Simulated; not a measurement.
# Charge state +1 of V_Al in SrAl2S4 (Cccm), part 2 of 2

Wanted: the geometry of V_Al at charge +1 in SrAl2S4 (Cccm), and the states that it brings. We take a cell of 56 host atoms with 1 Al taken out.

Plane-wave PAW DFT, PBEsol; relaxation and single points of a defect supercell at fixed charge in a uniform background.

So far. Step 2 (Geometry, PBEsol): Among the atoms that came to bonding distance: S53–S47 2.18 Å (from 3.44); S27–S30 2.17 Å (from 3.42).

### Step 3. Single point on the relaxed structure

Level of this step: plane-wave PAW DFT, PBEsol; single point of a charged defect supercell on the structure relaxed with PBEsol.

The relaxed structure is kept and the sampling changed to a 2×2×2 shifted mesh. This run also reports how far each state near the gap is spread.

The sampling is now a 2×2×2 shifted mesh.

File qp1.point/input.yaml:

```yaml
crystal:
  checkpoint: "../qp1.relax.run"
  host: checkpoint
total_charge: 1
basis:
  ecutwfc: 420
  xc_grid: 2
hamiltonian:
  xc: pbesol
kpoints:
  mp_grid: { grid: [2, 2, 2], shift: [0.5, 0.5, 0.5] }
scf:
  occupations: { method: fermi_dirac, width: 0.01 }
  max_iter: 100
output:
  forces: true
  eigenvalues: true
  charged_corrections:
    epsilon: [5.15, 4.65, 4.64]
    static_epsilon: [9.32, 8.46, 7.92]
    defect_position: [0.619155, 0.380845, 0.62021]
  eigenstates: { localisation: true }
  populations: true
checkpoint:
  read: "../qp1.relax.run"
  write: "../qp1.point.run"
  compress: false
  write_wavefunctions: false
  write_every: 100000
```

Started as:

```sh
> dft run input.yaml --threads 8 --pin off --max-ram 22609MiB --backend cpu --events-out ev --progress --plain --runs-dir out
```

Numbers of over 12 decimals in the logs are rounded to 6 here.

What it wrote:

```text
[...]
crystal.checkpoint: the structure is that of <dir>, a `relax` run, at its step 9: its result, under pbesol at a charge of 1 e; 55 atoms read, 0 with a starting moment; crystal.structure_sha256 for this input is
[...]
Crystal: 55 atoms, lattice volume = 1277.713 Å³
Basis set: ecut = 420 eV, 24919 PW (Γ), exchange–correlation on 200×162×160 points (8 copies of the dense FFT grid, shifted against one another)
Bands: 213, of which v1, the nominal top of the filled ones, is band 158 counted from 1 (157 counted from 0)
Symmetry: 1 space group operations
[...]
k-points: 4 of 8 (time reversal used)
[...]
Stability of the state it starts from, as read at its close in the unpolarized treatment: not read negative (Ritz values of 1 − χ₀K, real part plus size of imaginary part, from 1.1 to 1.5, by its mixing steps under no symmetry)
[...]
iter 1 solved again at ethr=6.60e-7 eV; its pass at ethr=3.10e-3 eV (dr2=2.09e-3 eV) is discarded
[...]
SCF iter   6: F=-64204.791260 eV  HF=-64204.791260 eV  |F-HF|=4.96e-8  |Δ(HF+E_count)|=   2.66e-7  Δρ=1.20e-6  dr2=4.15e-8  ethr=3.16e-11  ⟨swp⟩=12.0  Hψ=4518  notcnv=0
SCF 1 converged in 6 iterations: F = -64204.791260 eV  dr2 = 4.15e-8
[...]
SCF converged after 6 iterations
Free energy (F): -64204.791260 eV
[...]
Internal energy: -64204.791260 eV  (E = F + TS)
E sigma→0 (E₀):  -64204.791260 eV
Fermi energy:    5.785358 eV
[...]
--- Forces (eV/Å), atoms counted from 1 ---
  atom   1  Sr     0.00004152    -0.00154091    -0.00403340
  atom   2  Sr    -0.00221875    -0.00394918     0.00399955
  [... 1 atom left out ...]
  atom   4  Sr     0.00069445     0.00348362     0.00421272
  [... 3 atoms left out ...]
  atom   8  Sr    -0.00292828     0.01169283     0.00121396
  [... 4 atoms left out ...]
  atom  13  Al    -0.00045825    -0.01164504     0.00572750
  atom  14  Al    -0.02112800     0.02164628     0.00725217
  [... 10 atoms left out ...]
  atom  25  S      0.02997072     0.00367956     0.00475203
  [... 1 atom left out ...]
  atom  27  S      0.03031557     0.01251351    -0.00001856
  [... 2 atoms left out ...]
  atom  30  S     -0.01036502     0.00208211     0.00648151
  [... 11 atoms left out ...]
  atom  42  S     -0.04794462     0.00618117     0.00419476
  [... 4 atoms left out ...]
  atom  47  S      0.02151572    -0.00440344    -0.02134058
  [... 5 atoms left out ...]
  atom  53  S     -0.03197535    -0.00813758     0.00615448
  [... 2 atoms left out ...]
  max |Σ_I F_I| component: 2.14e-5 eV/Å
[...]
F Makov-Payne    = n/a  (the rows are of the electrons' constant alone; dft place-levels tells what screens the charge)
[...]
--- Band table (eV) ---
[...]
[... further k-points left out ...]
--- Löwdin populations: 55 sites ---
  site symbol       q [e]
     0     Sr      8.3169
     1     Sr      8.3190
  [... 1 atom left out ...]
     3     Sr      8.3277
  [... 3 atoms left out ...]
     7     Sr      8.3276
  [... 4 atoms left out ...]
    12     Al      2.4708
    13     Al      2.4583
  [... 10 atoms left out ...]
    24      S      6.5657
  [... 1 atom left out ...]
    26      S      6.2599
  [... 2 atoms left out ...]
    29      S      6.2966
  [... 11 atoms left out ...]
    41      S      6.5748
  [... 4 atoms left out ...]
    46      S      6.2589
  [... 5 atoms left out ...]
    52      S      6.2615
  [... 2 atoms left out ...]
  spilling = 0.012543 (of n_electrons = 316.000000)
```

The job ended after 44 s (8 threads of Arm Neoverse V2, shared host; peak memory 4.8 GiB; 5.2 min of CPU time).

Under PBEsol at a 2×2×2 shifted mesh the largest force component on this structure is 0.05 eV/Å.

States next to the filling edge at the first k-point, on the run's own zero (eigenstates.tsv). The participation number counts the atoms that a state is spread over, of 55; bands count from 0.

```csv
spin,band,energy (eV),occupation,participation,largest share on,share
both,152,4.031,2.00,31.4,S43,0.06
both,153,4.097,2.00,9.3,S30,0.27
both,154,4.173,2.00,13.0,S30,0.19
both,155,4.224,2.00,24.8,S43,0.07
both,156,4.267,2.00,24.0,S36,0.07
both,157,4.713,2.00,6.4,S30,0.25
both,158,6.850,0.00,4.8,S53,0.31
both,159,6.887,0.00,5.0,S30,0.31
both,160,8.268,0.00,19.9,Al14,0.16
both,161,8.335,0.00,43.6,Sr4,0.05
both,162,8.416,0.00,45.3,Sr8,0.05
```

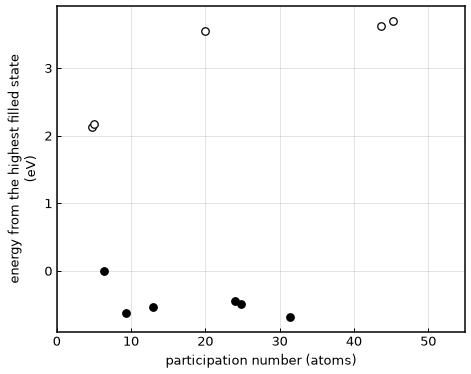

States next to the filling edge at the first k-point: energy against spread. Filled marks are occupied, open marks empty.

Under PBEsol at the first k-point of a 2×2×2 shifted mesh, the highest filled state is spread over 6 of 55 atoms, and the lowest empty one, 2.14 eV above it, is spread over 5 of 55 atoms.

Löwdin populations of the atoms near the centre, and their excess over far atoms of the same element, which can also hold differences between inequivalent host sites (the log counts sites from 0):

```csv
atom,distance from the centre (Å),electrons,excess
S47,1.70,6.259,-0.304
S53,1.70,6.261,-0.302
S30,1.75,6.297,-0.266
S27,1.84,6.260,-0.303
Al13,3.20,2.471,0.027
Al14,3.36,2.458,0.014
Sr8,3.69,8.328,0.011
Sr4,3.69,8.328,0.011
```

From the caveats of place-levels on the PBEsol run of this state at a 2×2×2 shifted mesh, each cut to its opening words:

- charge +1: its displacements don't fall off away from the defect: farther atoms stand 0.041 Å off the host's places

### Step 4. Outcome

```json
{
 "charge": "+1",
 "total moment": "none, the run has no spin polarisation",
 "energy gained in the first finished relaxation of this state as set up": "2.91 eV, from the randomly displaced start",
 "largest displacement from the ideal sites": "0.77 Å",
 "atoms nearest to the centre": "S 1.70, S 1.70, S 1.75, S 1.84, Al 3.20, Al 3.36 Å",
 "correction by place-levels, image charge and alignment (PBEsol)": "0.10 eV",
 "highest filled state at the first k-point": "spread over 6 of 55 atoms",
 "lowest empty state at the first k-point": "2.14 eV above it, spread over 5 of 55 atoms"
}
```

**Reading.** At charge +1 the cell relaxes by 2.91 eV from its start (a figure that depends in part on that start) in its first finished relaxation; after the last one (PBEsol) atoms stand up to 0.77 Å from the ideal sites; at the first k-point the highest filled state is spread over 6 of 55 atoms and the lowest empty one lies 2.14 eV above it. place-levels (PBEsol) holds charge +1 at 0 μB (lowest) and 2 μB (0.49 eV over the lowest), and puts (+1/0) at 0.77 eV above the valence top, with a gap of 3.80 eV. The energy fell by 2.908 eV from the randomly displaced start; against the sites as typed, S30 ends farthest off, by 0.77 Å, once the mean shift is taken out. Against a neutral run at the same places, place-levels reads the difference in charge as narrow (1.57 Å where it is widest against the cell, wide from 1.60 Å); the carrier so read can be that of either run. What this leaves open: PBEsol makes the gap too small and tends to spread out bound carriers.

[Logs are printed without paths, hosts, clocks, repeated set-up lines and the standing remarks that a program may print on its own settings, such as how far it seeks lower states.]

[Hosts, paths, dates, database ids (printed as entryN), source tags and the programs' standing remarks are cut or masked in the printed files.]

[A defect's name tells the site on which it was built; relaxed atoms can leave that site.]

[For some hosts the program warned that the k-mesh of the response run may be too coarse for force constants and the static dielectric constant; such warnings are not shown here.]
